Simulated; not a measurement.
# BSi+ (triplet): from Hartree-Fock to the top rungs at distance Si1–B2 = 7.216 Å, cc-pVDZ, part 2 of 2

Gaussian basis; cc-pVDZ, core rule «outside noble gas», up to 6 orbitals frozen. The steps go on from the part before.

## (8) CCSDT(Q) on UHF

Contents of in.yaml:

```yaml
crystal:
  periodic: [false, false, false]
  atoms:
    - {symbol: Si, position_ang: [0.000000, 0.000000, 0.000000]}
    - {symbol: B, position_ang: [0.000000, 0.000000, 7.216000]}
basis:
  gaussian: {orbitals: cc-pVDZ}
total_charge: 1
magnetization: {spin_polarized: true, initial_magnetization: 2}
correlation: {method: ccsdt_q, electrons: outside_noble_gas}
```

The run is started by

```sh
$ dft run in.yaml --threads 1 --pin off --events-out ev --progress --plain --max-ram 2393MiB
```

Output, shortened:

```text
Functional definition: HF
  name "HF"
  cite "Fock, Z. Phys. 61, 126 (1930) doi:10.1007/BF01340294"
  parent pbe
[...]
524 factors; integrals over basis functions are off by at most 4.2e-8 eV
[...]
mean field -8519.89595444 eV, -313.1004013327 hartree, gradient 1.2e-6 eV, S^2 2.019968; 32 other end points of the search recorded, 0 dependent functions left out
determinant -8519.89595444 eV, -313.1004013327 hartree, with singles and doubles -8522.93810149 eV, -313.2121981750 hartree
determinant -8519.89121684 eV, -313.1002272291 hartree, with singles and doubles -8522.93024325 eV, -313.2119093900 hartree
determinant -8519.85630409 eV, -313.0989442093 hartree, with singles and doubles -8522.89507657 eV, -313.2106170381 hartree
determinant -8519.85573422 eV, -313.0989232671 hartree, with singles and doubles -8522.89423721 eV, -313.2105861922 hartree
[...]
determinant -8519.49464112 eV, -313.0856533402 hartree, with singles and doubles -8522.82582458 eV, -313.2080720743 hartree
determinant -8519.43817434 eV, -313.0835782244 hartree, with singles and doubles -8522.77455682 eV, -313.2061880190 hartree
determinant -8519.41897271 eV, -313.0828725773 hartree, with singles and doubles -8522.83967944 eV, -313.2085812311 hartree
6 core orbitals not correlated: weight in the atoms' cores, before any rotation towards them, 1.000 or more for the frozen orbitals, at most 0.000 for the correlated occupied ones
reference -8519.89595444 eV, -313.1004013327 hartree; 4, 2 occupied and 22, 24 virtual orbitals, 524 factors
second order -1.93881738 eV of doubles, -0.00000000 eV of singles
cycle   1  -2.59805494 eV  change   -6.6e-1 eV  update   8.6e-2
[...]
cycle  53  -3.09836063 eV  change    3.2e-9 eV  update   5.6e-7
perturbative correction -0.00005401 eV, -0.0000019847 hartree
Total energy: -8522.99436907 eV, -313.2142659702 hartree
```

Wall time 11 s (1 thread of Arm Neoverse V1, shared host).

From the report: ⟨S²⟩ of the determinant 2.020 (pure triplet: 2.00); correlation -3.0984 eV; T1 0.021; largest double amplitude 0.13.

## (9) CASSCF and MRCISD+Q, 4 electrons in 4 orbitals

Contents of in.yaml:

```yaml
crystal:
  periodic: [false, false, false]
  atoms:
    - {symbol: Si, position_ang: [0.000000, 0.000000, 0.000000]}
    - {symbol: B, position_ang: [0.000000, 0.000000, 7.216000]}
basis:
  gaussian: {orbitals: cc-pVDZ}
total_charge: 1
magnetization: {spin_polarized: false, initial_magnetization: 2}
correlation: {method: fic_mrcisd_q, electrons: outside_noble_gas, active_space: {window: {electrons: 4, orbitals: 4}}}
```

Launched as before.

Output, shortened:

```text
Functional definition: HF
  name "HF"
  cite "Fock, Z. Phys. 61, 126 (1930) doi:10.1007/BF01340294"
  parent pbe
[...]
318 factors; integrals over basis functions are off by at most 9.6e-5 eV
[...]
mean field -8519.68992787 eV, -313.0928299959 hartree, gradient 2.2e-6 eV, S^2 2.000000; 22 other end points of the search recorded, 0 dependent functions left out
reference -8519.68992787 eV, -313.0928299959 hartree; 10, 8 occupied and 22, 24 virtual orbitals, 318 factors
state -8520.18635158 eV, -313.1110732310 hartree
contracted CI cycle   1: correlation 0.00000000 eV, 0.0000000000 hartree, residual 8.94e0 eV
contracted CI cycle   2: correlation -2.47583500 eV, -0.0909852579 hartree, residual 1.89e0 eV
contracted CI cycle   3: correlation -2.60627135 eV, -0.0957787053 hartree, residual 6.03e-1 eV
[...]
contracted CI cycle   2: correlation -2.69265253 eV, -0.0989531554 hartree, residual 2.31e0 eV
contracted CI cycle   3: correlation -2.86442851 eV, -0.1052658063 hartree, residual 4.11e-1 eV
contracted CI cycle   4: correlation -2.86960303 eV, -0.1054559663 hartree, residual 8.68e-2 eV
contracted CI cycle   5: correlation -2.86982411 eV, -0.1054640908 hartree, residual 1.26e-2 eV
contracted CI cycle   6: correlation -2.86982950 eV, -0.1054642888 hartree, residual 3.90e-3 eV
contracted CI cycle   7: correlation -2.86983060 eV, -0.1054643293 hartree, residual 3.34e-3 eV
contracted CI cycle   8: correlation -2.86983102 eV, -0.1054643449 hartree, residual 1.96e-3 eV
contracted CI cycle   9: correlation -2.86983115 eV, -0.1054643494 hartree, residual 5.89e-4 eV
state -8519.76097704 eV, -313.0954410048 hartree; corrected -8522.98026709 eV, -313.2137477320 hartree
state -8520.18635158 eV, -313.1110732310 hartree; corrected -8523.06598406 eV, -313.2168977725 hartree
Total energy: -8523.06598406 eV, -313.2168977725 hartree
```

Wall time 4.6 s (1 thread of Arm Neoverse V1, shared host).

From the report: 8 determinants; active occupations 1.93, 1.00, 1.00, 0.07.

## (10) CASSCF and NEVPT2, 4 electrons in 4 orbitals

in.yaml: that of step 9 with these lines changed.

```diff
@@ -9,2 +9,2 @@
 magnetization: {spin_polarized: false, initial_magnetization: 2}
-correlation: {method: fic_mrcisd_q, electrons: outside_noble_gas, active_space: {window: {electrons: 4, orbitals: 4}}}
+correlation: {method: sc_nevpt2, electrons: outside_noble_gas, active_space: {window: {electrons: 4, orbitals: 4}}}
```

Same command.

Output, shortened:

```text
Functional definition: HF
  name "HF"
  cite "Fock, Z. Phys. 61, 126 (1930) doi:10.1007/BF01340294"
  parent pbe
[...]
318 factors; integrals over basis functions are off by at most 9.6e-5 eV
[...]
mean field -8519.68992787 eV, -313.0928299959 hartree, gradient 2.2e-6 eV, S^2 2.000000; 22 other end points of the search recorded, 0 dependent functions left out
reference -8519.68992787 eV, -313.0928299959 hartree; 10, 8 occupied and 22, 24 virtual orbitals, 318 factors
state -8520.18635158 eV, -313.1110732310 hartree
state -8520.18635158 eV, -313.1110732310 hartree; corrected -8521.96989401 eV, -313.1766172064 hartree
state -8519.76097704 eV, -313.0954410048 hartree
state -8519.76097704 eV, -313.0954410048 hartree; corrected -8521.69689194 eV, -313.1665845653 hartree
state -8520.18635158 eV, -313.1110732310 hartree; corrected -8521.96989401 eV, -313.1766172064 hartree
Total energy: -8521.96989401 eV, -313.1766172064 hartree
```

It took 4.2 s on 1 thread of Arm Neoverse V1, shared host.

From the report: 8 determinants; active occupations 1.93, 1.00, 1.00, 0.07.

## (11) CASSCF and MRCISD+Q, 6 electrons in 8 orbitals

Contents of in.yaml:

```yaml
crystal:
  periodic: [false, false, false]
  atoms:
    - {symbol: Si, position_ang: [0.000000, 0.000000, 0.000000]}
    - {symbol: B, position_ang: [0.000000, 0.000000, 7.216000]}
basis:
  gaussian: {orbitals: cc-pVDZ}
total_charge: 1
magnetization: {spin_polarized: false, initial_magnetization: 2}
correlation: {method: fic_mrcisd_q, electrons: outside_noble_gas, active_space: {window: {electrons: 6, orbitals: 8}, shells: [{species: B, l: s, shell: 2}, {species: B, l: p, shell: 2}, {species: Si, l: s, shell: 3}, {species: Si, l: p, shell: 3}]}}
```

The command is unchanged.

Output, shortened:

```text
Functional definition: HF
  name "HF"
  cite "Fock, Z. Phys. 61, 126 (1930) doi:10.1007/BF01340294"
  parent pbe
[...]
524 factors; integrals over basis functions are off by at most 4.2e-8 eV
[...]
mean field -8519.68993134 eV, -313.0928301234 hartree, gradient 2.2e-6 eV, S^2 2.000000; 22 other end points of the search recorded, 0 dependent functions left out
reference -8519.68993134 eV, -313.0928301234 hartree; 10, 8 occupied and 22, 24 virtual orbitals, 524 factors
state -8521.34759911 eV, -313.1537482904 hartree
contracted CI cycle   1: correlation 0.00000000 eV, 0.0000000000 hartree, residual 7.11e0 eV
contracted CI cycle   2: correlation -1.51238881 eV, -0.0555792637 hartree, residual 1.51e0 eV
contracted CI cycle   3: correlation -1.56792990 eV, -0.0576203609 hartree, residual 1.90e-1 eV
contracted CI cycle   4: correlation -1.56897948 eV, -0.0576589323 hartree, residual 4.27e-2 eV
contracted CI cycle   5: correlation -1.56902723 eV, -0.0576606873 hartree, residual 9.34e-3 eV
contracted CI cycle   6: correlation -1.56902968 eV, -0.0576607774 hartree, residual 2.31e-3 eV
contracted CI cycle   7: correlation -1.56902982 eV, -0.0576607825 hartree, residual 4.75e-4 eV
state -8521.34759911 eV, -313.1537482904 hartree; corrected -8522.99673382 eV, -313.2143528732 hartree
Total energy: -8522.99673382 eV, -313.2143528732 hartree
Checks for a lower state left out: starts, orbital_swaps
```

It took 4.2 s on 1 thread of Arm Neoverse V1, shared host.

From the report: 784 determinants; active occupations 1.93, 1.89, 1.00, 1.00, 0.05, 0.05, 0.04, 0.04.

## (12) CASSCF and NEVPT2, 6 electrons in 8 orbitals

Contents of in.yaml:

```yaml
crystal:
  periodic: [false, false, false]
  atoms:
    - {symbol: Si, position_ang: [0.000000, 0.000000, 0.000000]}
    - {symbol: B, position_ang: [0.000000, 0.000000, 7.216000]}
basis:
  gaussian: {orbitals: cc-pVDZ}
total_charge: 1
magnetization: {spin_polarized: false, initial_magnetization: 2}
correlation: {method: sc_nevpt2, electrons: outside_noble_gas, active_space: {window: {electrons: 6, orbitals: 8}, shells: [{species: B, l: s, shell: 2}, {species: B, l: p, shell: 2}, {species: Si, l: s, shell: 3}, {species: Si, l: p, shell: 3}]}}
```

Same command.

Output, shortened:

```text
Functional definition: HF
  name "HF"
  cite "Fock, Z. Phys. 61, 126 (1930) doi:10.1007/BF01340294"
  parent pbe
[...]
524 factors; integrals over basis functions are off by at most 4.2e-8 eV
[...]
mean field -8519.68993134 eV, -313.0928301234 hartree, gradient 2.2e-6 eV, S^2 2.000000; 22 other end points of the search recorded, 0 dependent functions left out
reference -8519.68993134 eV, -313.0928301234 hartree; 10, 8 occupied and 22, 24 virtual orbitals, 524 factors
state -8521.34759911 eV, -313.1537482904 hartree
state -8521.34759911 eV, -313.1537482904 hartree; corrected -8522.48971176 eV, -313.1957201560 hartree
Total energy: -8522.48971176 eV, -313.1957201560 hartree
Checks for a lower state left out: starts, orbital_swaps
```

It took 3.5 s on 1 thread of Arm Neoverse V1, shared host.

From the report: 784 determinants; active occupations 1.93, 1.89, 1.00, 1.00, 0.05, 0.05, 0.04, 0.04.

## (13) Full CI

Contents of in.yaml:

```yaml
crystal:
  periodic: [false, false, false]
  atoms:
    - {symbol: Si, position_ang: [0.000000, 0.000000, 0.000000]}
    - {symbol: B, position_ang: [0.000000, 0.000000, 7.216000]}
basis:
  gaussian: {orbitals: cc-pVDZ}
total_charge: 1
magnetization: {spin_polarized: false, initial_magnetization: 2}
correlation: {method: fci, electrons: outside_noble_gas}
```

The command is unchanged.

Output, shortened:

```text
Functional definition: HF
  name "HF"
  cite "Fock, Z. Phys. 61, 126 (1930) doi:10.1007/BF01340294"
  parent pbe
[...]
524 factors; integrals over basis functions are off by at most 4.2e-8 eV
[...]
mean field -8519.68993134 eV, -313.0928301234 hartree, gradient 2.2e-6 eV, S^2 2.000000; 22 other end points of the search recorded, 0 dependent functions left out
[...]
determinant -8519.68993134 eV, -313.0928301234 hartree, with singles and doubles -8522.93095769 eV, -313.2119356451 hartree
determinant -8519.68504922 eV, -313.0926507088 hartree, with singles and doubles -8522.92376683 eV, -313.2116713858 hartree
determinant -8519.64894568 eV, -313.0913239284 hartree, with singles and doubles -8522.89082443 eV, -313.2104607751 hartree
determinant -8519.64827149 eV, -313.0912991522 hartree, with singles and doubles -8522.89015331 eV, -313.2104361116 hartree
[...]
determinant -8519.68504922 eV, -313.0926507088 hartree, with singles and doubles -8522.92511757 eV, -313.2117210247 hartree
determinant -8519.64894568 eV, -313.0913239284 hartree, with singles and doubles -8522.89157531 eV, -313.2104883691 hartree
determinant -8519.64827149 eV, -313.0912991522 hartree, with singles and doubles -8522.89094256 eV, -313.2104651162 hartree
determinant -8519.64764377 eV, -313.0912760841 hartree, with singles and doubles -8522.89040189 eV, -313.2104452469 hartree
determinant -8519.39607096 eV, -313.0820309538 hartree, with singles and doubles -8522.82227614 eV, -313.2079416717 hartree
6 core orbitals not correlated: weight in the atoms' cores, before any rotation towards them, 1.000 or more for the frozen orbitals, at most 0.000 for the correlated occupied ones
reference -8519.68993134 eV, -313.0928301234 hartree; 4, 2 occupied and 22, 24 virtual orbitals, 524 factors
state -8522.99369386 eV, -313.2142411568 hartree
Total energy: -8522.99369386 eV, -313.2142411568 hartree
```

Run time: 26 s. Hardware: 1 thread of Arm Neoverse V1, shared host; peak memory 0.3 GiB.

From the report: 1,689,856 determinants, symmetry B2.

## (14) Natural occupations

Natural occupations of the FCI state about the gap (report; correlated orbitals 1 to 10): 1.903, 1.878, 0.986, 0.982, 0.053, 0.052, 0.040, 0.039, 0.012, 0.009. The count of effectively unpaired electrons, Σ n²(2 − n)², is 2.12; a single determinant of this spin has 2.

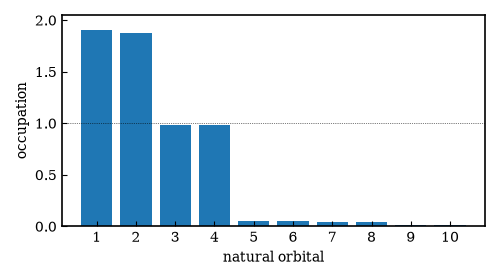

Natural occupations of the FCI state.

## (15) Misses and costs

The yardstick is full CI for this spin, exact in this basis with these frozen cores. Rows without a time come out of other runs: HF, MP2 and CCSD of CCSD(T), CCSDT of CCSDT(Q), CASSCF and MRCISD of the multireference runs. The times of RCCSD(T), UCCSD(T) include forces.

Differences are taken before rounding.

| method | energy from the lowest RHF (meV) | from FCI (meV) | time |
| --- | --- | --- | --- |
| RHF | 0.0 | +3303.8 |  |
| UHF | -206.0 | +3097.7 |  |
| RMP2 | -2134.3 | +1169.5 |  |
| UMP2 | -2144.8 | +1158.9 |  |
| CISD | -3056.8 | +247.0 | 1.4 s |
| RCCSD | -3239.9 | +63.9 |  |
| UCCSD | -3246.4 | +57.4 |  |
| RCCSD(T) | -3284.4 | +19.4 | 5.5 s |
| UCCSD(T) | -3285.7 | +18.1 | 6.5 s |
| BCCD(T) | -3284.5 | +19.2 | 4.2 s |
| RCCSDT | -3304.0 | -0.2 |  |
| UCCSDT | -3304.4 | -0.6 |  |
| RCCSDT(Q) | -3304.1 | -0.3 | 9 s |
| UCCSDT(Q) | -3304.4 | -0.7 | 11 s |
| CASSCF pair | -496.4 | +2807.3 |  |
| NEVPT2 pair | -2280.0 | +1023.8 | 4.2 s |
| MRCISD pair | -3117.8 | +186.0 |  |
| MRCISD+Q pair | -3376.1 | -72.3 | 4.6 s |
| CASSCF valence | -1657.7 | +1646.1 |  |
| NEVPT2 valence | -2799.8 | +504.0 | 3.5 s |
| MRCISD valence | -3226.7 | +77.1 |  |
| MRCISD+Q valence | -3306.8 | -3.0 | 4.2 s |
| FCI | -3303.8 | 0 | 26 s |

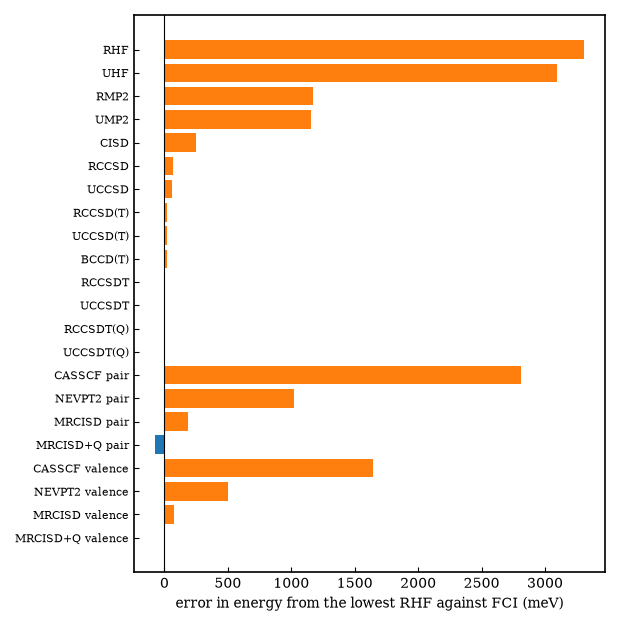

Deviations from FCI, method by method.

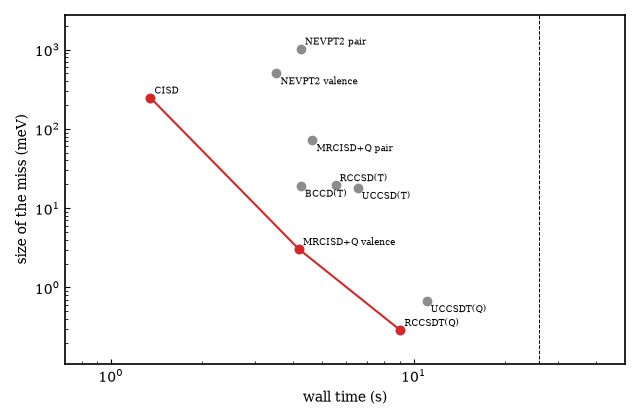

Accuracy for the time spent; red marks the levels that beat every quicker one drawn (of those quicker than the yardstick), and the dashed line is the time of FCI. Times are from a shared host.

## (16) Outcome

This closing draws on all 2 parts.

| quantity | value |
| --- | --- |
| FCI below the RHF energy | -3.3038 eV |
| RMP2 from FCI | +1169.5 meV |
| UMP2 from FCI | +1158.9 meV |
| RCCSD from FCI | +63.9 meV |
| RCCSD(T) from FCI | +19.4 meV |
| UCCSD(T) from FCI | +18.1 meV |
| RCCSDT(Q) from FCI | -0.3 meV |
| UCCSDT(Q) from FCI | -0.7 meV |
| NEVPT2 pair from FCI | +1023.8 meV |
| MRCISD+Q pair from FCI | -72.3 meV |
| NEVPT2 valence from FCI | +504.0 meV |
| levels within 1 kcal/mol (43 meV) | RCCSD(T), UCCSD(T), BCCD(T), RCCSDT, UCCSDT, RCCSDT(Q), UCCSDT(Q), MRCISD+Q valence |
| T1 diagnostic | 0.024 |
| effectively unpaired electrons | 2.12 |

**Reading.** RCCSD(T) lands +19.4 meV from the yardstick (0.6 % of the correlation energy). MRCISD+Q pair, MRCISD+Q valence fall below full CI: the +Q correction isn't variational, and the cores differ from full CI's. One determinant dominates. Of the multireference levels listed MRCISD+Q valence comes nearest in total energy (-3.0 meV), which doesn't show that its space is the better one. These misses are within one basis, not against nature; the frozen cores of restricted and unrestricted runs differ, which can shift their rows.

For cost: RCCSDT(Q) gets within 0.3 meV in 9 s, where FCI took 26 s; the quickest level in the cost chart, CISD, takes 1.4 s and misses by 247.0 meV.
